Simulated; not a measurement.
The compound is Hf2S (space group P6_3/mmc, No. 194), taken as coordinates from a relaxation with DFT PBE+D3(BJ), scalar-relativistic, plane waves, PAW.

```cif
data_structure
_symmetry_space_group_name_H-M 'P6_3/mmc'
_symmetry_Int_Tables_number 194
_cell_length_a 3.3488
_cell_length_b 3.3488
_cell_length_c 11.7304
_cell_angle_alpha 90.000
_cell_angle_beta 90.000
_cell_angle_gamma 120.000
_cell_volume 113.92
loop_
_atom_site_label
_atom_site_type_symbol
_atom_site_symmetry_multiplicity
_atom_site_Wyckoff_symbol
_atom_site_fract_x
_atom_site_fract_y
_atom_site_fract_z
_atom_site_occupancy
Hf1 Hf 4 f 0.66667 0.33333 0.89951 1
S1 S 2 b 0.00000 0.00000 0.75000 1
```

Describe the stacking along c, with columns A (0, 0), B (1/3, 2/3), C (2/3, 1/3) of the hexagonal mesh.

Hf(B) – S(A) – Hf(B) – Hf(C) – S(A) – Hf(C) (six layers in 11.73 Å).

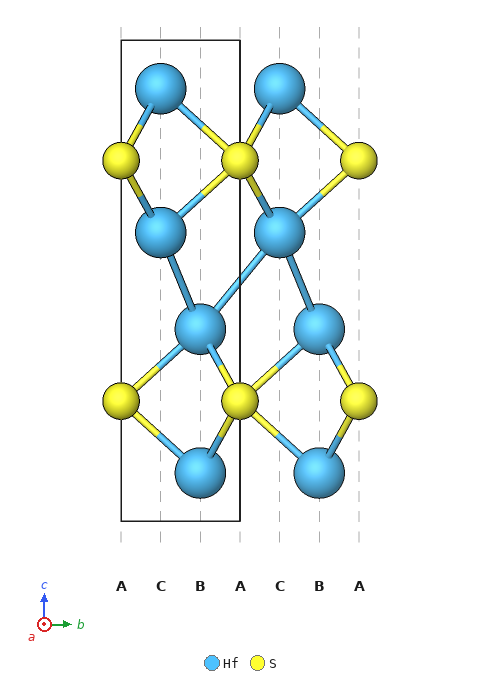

The picture looks along a close-packed row of the hexagonal mesh; c points upwards. The dashed lines mark the three columns A (0, 0), B (1/3, 2/3) and C (2/3, 1/3). The sequence starts with the first layer at or above the cell's origin.

Run time: the PBE+D3(BJ) cell relaxation behind this (6 atoms in its input) needed 68 s of wall time on one thread of Arm Neoverse V2, with a peak memory of 0.7 GiB. Launch command: `dft run input.yaml --threads 1 --pin off --max-ram 2048MiB --backend cpu --events-out ev --progress --plain --runs-dir out`. The host was shared, so the time is rough. The program was a development build.
